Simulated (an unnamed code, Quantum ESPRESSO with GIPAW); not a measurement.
# Second-order quadrupolar lines: ¹⁷O in SiO₂

SiO₂ (space group Pccn, No. 56). Shieldings were computed by the GIPAW method with PBEsol in Quantum ESPRESSO, after the atoms had been relaxed in the given cell. The field gradients at the nuclei come from a PBEsol calculation by the unnamed code on the same atoms. ¹⁷O has spin 5/2. Drawn is its central transition under fast spinning, to second order in the quadrupolar coupling, with 2.9 ppm of broadening; dotted lines mark the isotropic shifts.

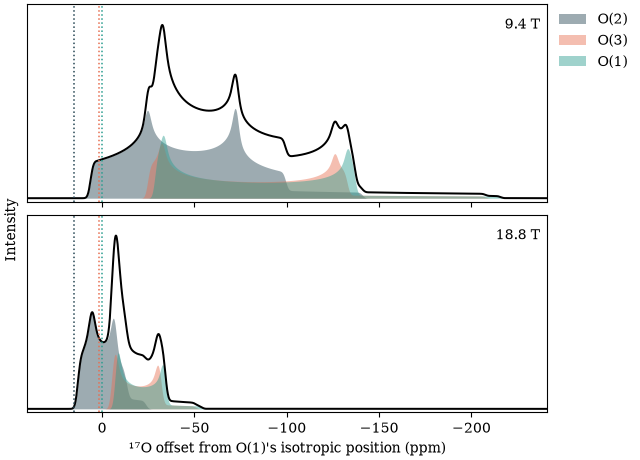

| site | neighbours | atoms in the computed cell | offset (ppm) | C_Q (MHz) | η |
| --- | --- | --- | --- | --- | --- |
| O(2) | the bridge Si–O–Si (angle 134°) | 8 | 15.4 | 5.49 | 0.35 |
| O(3) | the bridge Si–O–Si (angle 167°) | 4 | 1.5 | 6.41 | 0.06 |
| O(1) | the bridge Si–O–Si (angle 180°) | 4 | 0.0 | 6.51 | 0.04 |

The steps and horns of the line aren't separate sites; they belong to crystallites turned differently against the field. In silica, couplings of ¹⁷O computed this way come out about a tenth above measured ones. The second-order effect pulls the line to the right of its isotropic position, the centre of gravity of O(1) by 86.4 ppm at 9.4 T and by 21.6 ppm at 18.8 T. In ppm it falls with the square of the field, so the line also narrows by the same factor, 4.0. This is not the usual form of SiO₂, which has the space group P3₁21.

Measured cost of this study's runs, whether or not they are used above (PBEsol, SiO2, 24 atoms), on shared hosts:

| program | run | k-mesh | cutoff | hardware | wall time |
| --- | --- | --- | --- | --- | --- |
| unnamed code | SCF and fields at the nuclei | 4×2×2 | 420 eV | 4 threads of Arm Neoverse V1 | 5.7 s |

Each time is that of one step. Some steps read the files of earlier runs, which need not all be listed here.

[This study's Quantum ESPRESSO runs used a patched development version (8.0dev).]
